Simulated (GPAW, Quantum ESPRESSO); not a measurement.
# TiS2 (P-3m1): the Ti L₃ absorption edge, part 4 of 5

Do two independent programs agree on the Ti L₃ edge of TiS2 (P-3m1)? The same cell and functional are run with XSpectra and with GPAW.

Quantum ESPRESSO 7.5 and GPAW 26.7.0; core-hole supercells, plane-wave PAW PBE.

So far. Step 8 (Spectrum with XCH, Ti atom 1 (Quantum ESPRESSO)): The total-energy difference is 456.71 eV. Two terms are added: -1.50 eV, since the hole is spin-paired here and a spin-polarised one costs that much less in the free atom (computed apart); −2.13 eV, a third of the tabulated L₂–L₃ splitting, since the scalar-relativistic hole is their mean. The photon energy is then 453.08 eV. The tabulated edge of the element is 453.8 eV. The functional leaves an error of a few eV in such absolute values.

The database entry behind the starting cell is an old determination (1949), so it need not match the best structure at ambient conditions.

## (11) Spectrum without a core hole, Ti atom 1 (GPAW)

Level of this step: X-ray absorption from dipole matrix elements to empty bands, plane-wave PAW PBE (GPAW).

This cheap baseline ignores the attraction of the hole: it shows the absorber's empty states as they are in the ground state. The data set with a hole of occupation 0 only carries the core orbital.

xas.py reads:

```python
import numpy as np
from ase import Atoms
from ase.parallel import parprint, paropen
from gpaw import GPAW, PW, FermiDirac, Mixer, MixerDif, setup_paths
from gpaw.test import gen
setup_paths.insert(0, '.')
gen('Ti', name='nch2p', xcname='PBE', corehole=(2, 1, 0), write_xml=True)
from gpaw.mpi import world
world.barrier()

atoms = Atoms('TiS2',
    cell=[[3.412, 0, 0],
     [-1.706, 2.95487868, 0],
     [0, 0, 5.695]],
    scaled_positions=[[0, 0, 0],
     [0.66666667, 0.33333333, 0.75],
     [0.33333333, 0.66666667, 0.25]],
    pbc=True)
atoms.calc = calc = GPAW(legacy_gpaw=True, mode=PW(500, force_complex_dtype=True), xc='PBE', setups={0: 'nch2p'},
    kpts={'size': (11, 11, 6), 'gamma': True}, occupations=FermiDirac(0.1),
    charge=0, mixer=Mixer(0.1, 5, 50), maxiter=150,
    convergence={'density': 0.0001, 'eigenstates': 1e-6}, txt='scf.txt')
energy = atoms.get_potential_energy() + calc.get_reference_energy()
ef = calc.get_fermi_level()
out = dict(energy=energy, fermi=ef, forces=atoms.get_forces().tolist())
parprint(f'all-electron energy {energy:.4f} eV, Fermi level {ef:.4f} eV')
ev = np.array([[calc.get_eigenvalues(k, s) for k in range(len(calc.get_ibz_k_points()))] for s in range(calc.get_number_of_spins())])
out['homo'], out['lumo'], out['counts'] = ev[ev < ef].max(), ev[ev > ef].min(), sorted(set((ev < ef).sum((0, 2)).tolist()))
out['filled'] = (ev[:, 0] < ef).sum(1).tolist()

from ase.units import Ha
from gpaw.xas import dipole_matrix_elements
nb = int(calc.get_number_of_electrons() / 2) + 42
top = nb
nscf = calc.fixed_density(kpts={'size': (8, 8, 5), 'gamma': True},
    convergence={'eigenstates': 1.0}, txt='nscf.txt')
nscf.diagonalize_full_hamiltonian(nbands=nb)
cell = atoms.cell.array
ops = [cell.T @ U.T @ np.linalg.inv(cell.T) for U in nscf.wfs.kd.symmetry.op_scc]
E = np.arange(-25, 34, 0.1)
fwhm = np.interp(E, [4, 25], [0.9, 3.5])
Y, X, zero, highest = 0, 0, 1e9, 1e9
for spin in range(nscf.get_number_of_spins()):
    wfs = nscf.wfs
    mine = wfs.bd.get_slice()  # this rank's bands
    A = dipole_matrix_elements(wfs.setups[0])
    eps = np.zeros((wfs.kd.nibzkpts, nb))
    d = np.zeros((3, A.shape[1], wfs.kd.nibzkpts, nb), complex)
    for kpt in wfs.kpt_u:
        if kpt.s == spin and 0 in kpt.P_ani:
            eps[kpt.k, mine] = kpt.eps_n * Ha
            d[:, :, kpt.k, mine] = (kpt.weight * wfs.nspins / 2) ** 0.5 * np.inner(A, kpt.P_ani[0])
    world.sum(eps)
    world.sum(d)
    T = np.einsum('amkn,bmkn->abkn', d, d.conj()).real
    T = sum(np.einsum('ai,ijkn,bj->abkn', R, T, R) for R in ops) / len(ops)
    empty = eps > ef
    zero, highest = min(zero, eps[empty].min()), min(highest, eps[:, top - 1].min())
    lines = [(eps, T, empty)] if spin == 0 else lines + [(eps, T, empty)]
for eps, T, empty in lines:
    f = np.einsum('aakn->akn', T).reshape(3, -1)
    x = eps.ravel() - zero
    w = np.interp(x, E, fwhm) / 2.35482
    g = np.exp(-0.5 * ((E[:, None] - x) / w) ** 2) / (w * (2 * np.pi) ** 0.5)
    Y = Y + (f * empty.ravel()) @ g.T
    X = X + (f * ~empty.ravel()) @ g.T
out.update(E=E.round(2).tolist(), xas=Y.tolist(), xes=X.tolist(), zero=zero, valid=highest - zero, nk=len(eps), nb=nb)
for i in range(0, len(E), 10):
    parprint(f'{E[i]:7.2f}', *(f'{v:10.3e}' for v in Y[:, i]))
import json
with paropen('out.json', 'w') as f:
    json.dump(out, f)
```

On the command line:

```bash
OMP_NUM_THREADS=1 mpirun -n 4 gpaw python xas.py
```

Numbers of over 12 decimals in the logs are rounded to 6 here.

The program printed:

```text
Input parameters:
  convergence: {density: 0.0001,
                eigenstates: 1e-06}
  kpts: {gamma: True,
         size: (11, 11, 6)}
  maxiter: 150
  mixer: {backend: pulay,
          beta: 0.1,
          method: separate,
          nmaxold: 5,
          weight: 50}
  mode: {ecut: 500.0,
         force_complex_dtype: True,
         name: pw}
  occupations: {fixmagmom: False,
                name: fermi-dirac,
[...]
*d    :     0.843515
--------------------------------

Diagonalizing with gridspacing h=0.050

state   all-electron     PAW
-------------------------------
3s:      -2.301366    -2.301666
3p:      -1.428160    -1.428851
3d:      -0.156485    -0.156983
*f:                    0.063889
-------------------------------
all-electron energy -44957.9583 eV, Fermi level 5.8198 eV
[...]
32.00  2.296e-04  2.296e-04  2.505e-04
  33.00  2.515e-04  2.584e-04  2.629e-04
[key lines of the parts left out:]
Converged after 14 iterations.
Dipole moment: (-0.000000, 0.000000, -0.000000) |e|*Ang
Free energy:    -18.712304
Fermi level: 5.81981
```

The Ti L₃ spectrum, Ti atom 1, no core hole (energy from the lowest empty level; intensity scaled to a mean of 1 over the first 20 eV; polarised curves are means over the symmetry-equivalent atoms):

| E (eV) | isotropic | ε ⊥ c | ε ∥ c |
| --- | --- | --- | --- |
| -2.0 | 0.00 | 0.00 | 0.00 |
| -0.5 | 0.09 | 0.08 | 0.12 |
| 1.0 | 3.71 | 3.77 | 3.60 |
| 2.5 | 1.98 | 1.82 | 2.29 |
| 4.0 | 2.53 | 2.45 | 2.68 |
| 5.5 | 0.01 | 0.01 | 0.01 |
| 7.0 | 0.20 | 0.23 | 0.16 |
| 8.5 | 0.55 | 0.58 | 0.48 |
| 10.0 | 0.66 | 0.66 | 0.66 |
| 11.5 | 0.54 | 0.52 | 0.58 |
| 13.0 | 0.39 | 0.40 | 0.38 |
| 14.5 | 0.28 | 0.28 | 0.26 |
| 16.0 | 0.26 | 0.25 | 0.27 |
| 17.5 | 0.25 | 0.24 | 0.25 |
| 19.0 | 0.26 | 0.26 | 0.26 |
| 20.5 | 0.30 | 0.30 | 0.32 |
| 22.0 | 0.34 | 0.33 | 0.35 |
| 23.5 | 0.33 | 0.33 | 0.32 |
| 25.0 | 0.30 | 0.31 | 0.29 |
| 26.5 | 0.32 | 0.33 | 0.31 |
| 28.0 | 0.35 | 0.35 | 0.34 |
| 29.5 | 0.32 | 0.32 | 0.32 |
| 31.0 | 0.29 | 0.29 | 0.31 |

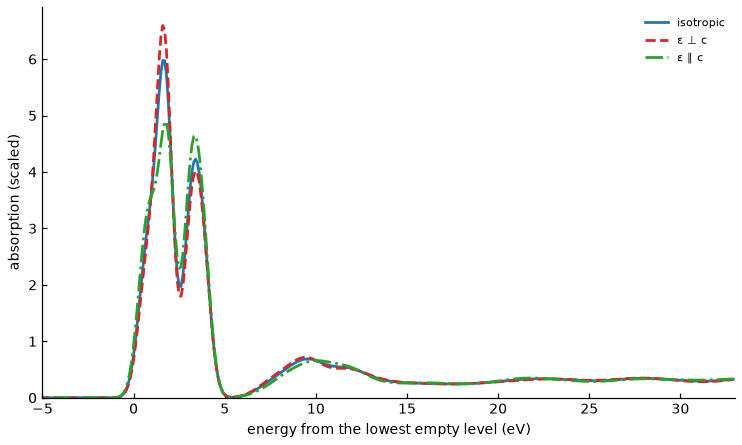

The Ti L₃ edge, Ti atom 1, no core hole: main maxima at 1.6, 3.4 and 9.6 eV.

Main maxima below 30 eV (height): 1.6 eV (5.98), 3.4 eV (4.23) and 9.6 eV (0.69). 

The same matrix elements for filled bands give the Ti L₃ emission of Ti atom 1 (ground-state approximation; energy from the lowest empty level, largest value 1):

| E (eV) | emission |
| --- | --- |
| -24.0 | 0.00 |
| -22.5 | 0.00 |
| -21.0 | 0.00 |
| -19.5 | 0.00 |
| -18.0 | 0.00 |
| -16.5 | 0.00 |
| -15.0 | 0.00 |
| -13.5 | 0.01 |
| -12.0 | 0.04 |
| -10.5 | 0.00 |
| -9.0 | 0.00 |
| -7.5 | 0.00 |
| -6.0 | 0.00 |
| -4.5 | 0.23 |
| -3.0 | 0.81 |
| -1.5 | 0.33 |
| 0.0 | 0.03 |
| 1.5 | 0.00 |
| 3.0 | 0.00 |

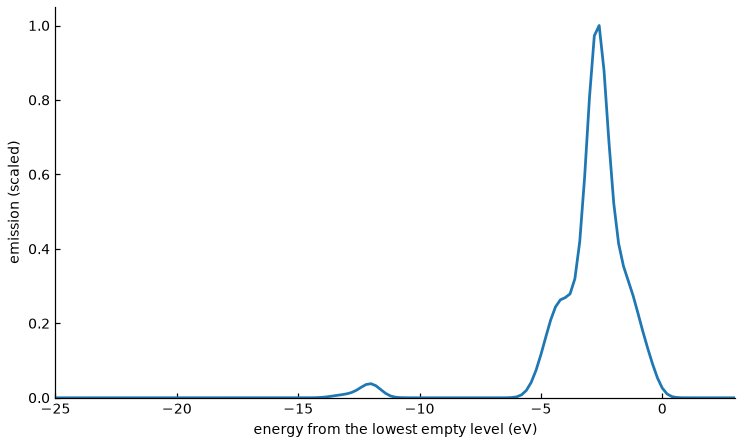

X-ray emission from the filled bands.

Emission maxima: -2.6 eV (1.00).

## (12) Supercell without a hole, the energy reference (GPAW)

Total energies of two programs can't be mixed, so the cell and mesh of GPAW's hole run get a reference energy of their own.

scf.py reads:

```python
import numpy as np
from ase import Atoms
from ase.parallel import parprint, paropen
from gpaw import GPAW, PW, FermiDirac, Mixer, MixerDif, setup_paths
from gpaw.test import gen
setup_paths.insert(0, '.')
gen('Ti', name='nch2p', xcname='PBE', corehole=(2, 1, 0), write_xml=True)
from gpaw.mpi import world
world.barrier()

atoms = Atoms('Ti3S6',
    cell=[[0, -5.90975736, 0],
     [5.118, -2.95487868, 0],
     [-1.706, 2.95487868, 5.695]],
    scaled_positions=[[0, 0, 0],
     [0.33333333, 0.33333333, 0],
     [0.66666667, 0.66666667, 0],
     [0.91666667, 0.58333333, 0.75],
     [0.25, 0.91666667, 0.75],
     [0.58333333, 0.25, 0.75],
     [0.75, 0.08333333, 0.25],
     [0.08333333, 0.41666667, 0.25],
     [0.41666667, 0.75, 0.25]],
    pbc=True)
atoms.calc = calc = GPAW(legacy_gpaw=True, mode=PW(500, force_complex_dtype=True), xc='PBE', setups={0: 'nch2p'},
    kpts={'size': (4, 4, 4), 'gamma': True}, occupations=FermiDirac(0.1),
    charge=0, mixer=Mixer(0.1, 5, 50), maxiter=150,
    convergence={'density': 0.0001, 'eigenstates': 1e-6}, txt='scf.txt')
energy = atoms.get_potential_energy() + calc.get_reference_energy()
ef = calc.get_fermi_level()
out = dict(energy=energy, fermi=ef, forces=atoms.get_forces().tolist())
parprint(f'all-electron energy {energy:.4f} eV, Fermi level {ef:.4f} eV')
ev = np.array([[calc.get_eigenvalues(k, s) for k in range(len(calc.get_ibz_k_points()))] for s in range(calc.get_number_of_spins())])
out['homo'], out['lumo'], out['counts'] = ev[ev < ef].max(), ev[ev > ef].min(), sorted(set((ev < ef).sum((0, 2)).tolist()))
out['filled'] = (ev[:, 0] < ef).sum(1).tolist()
import json
with paropen('out.json', 'w') as f:
    json.dump(out, f)
```

On the command line:

```bash
OMP_NUM_THREADS=1 mpirun -n 4 gpaw python scf.py
```

The program printed:

```text
Input parameters:
  convergence: {density: 0.0001,
                eigenstates: 1e-06}
  kpts: {gamma: True,
         size: (4, 4, 4)}
  maxiter: 150
  mixer: {backend: pulay,
          beta: 0.1,
          method: separate,
          nmaxold: 5,
          weight: 50}
  mode: {ecut: 500.0,
         force_complex_dtype: True,
         name: pw}
  occupations: {fixmagmom: False,
                name: fermi-dirac,
[...]
4s(2) :    -0.164137     0.992018
3p(6) :    -1.428160     0.433832
4p(0) :    -0.053893     0.982293
3d(2) :    -0.156485     0.588344
*d    :     0.843515
--------------------------------

Diagonalizing with gridspacing h=0.050

state   all-electron     PAW
-------------------------------
3s:      -2.301366    -2.301666
3p:      -1.428160    -1.428851
3d:      -0.156485    -0.156983
*f:                    0.063889
-------------------------------
all-electron energy -134873.8357 eV, Fermi level 5.8571 eV
[key lines of the parts left out:]
Converged after 17 iterations.
Dipole moment: (-0.000000, -0.000000, -0.000000) |e|*Ang
Free energy:    -56.103993
Fermi level: 5.85706
```

Reference energy: -134873.836 eV with the cores included.

(Part 4 of 5 ends here.)

[Banner, clock and machine lines of the logs are left out without a mark of their own.]

[Logs are printed without paths, hosts, clocks, repeated set-up lines and the standing remarks that a program may print on its own settings, such as how far it seeks lower states.]

[Hosts, paths, dates, database ids (printed as entryN), source tags and the programs' standing remarks are cut or masked in the printed files.]

[Lists of maxima count a maximum above −3 eV only where it reaches 4 % of the highest in the window and stands out from its surroundings by 2 % of it (1.5 % where it reaches 55 %); shoulders and weaker maxima are passed over, and of the rest the first, up to two pre-edge ones and the few strongest are named.]
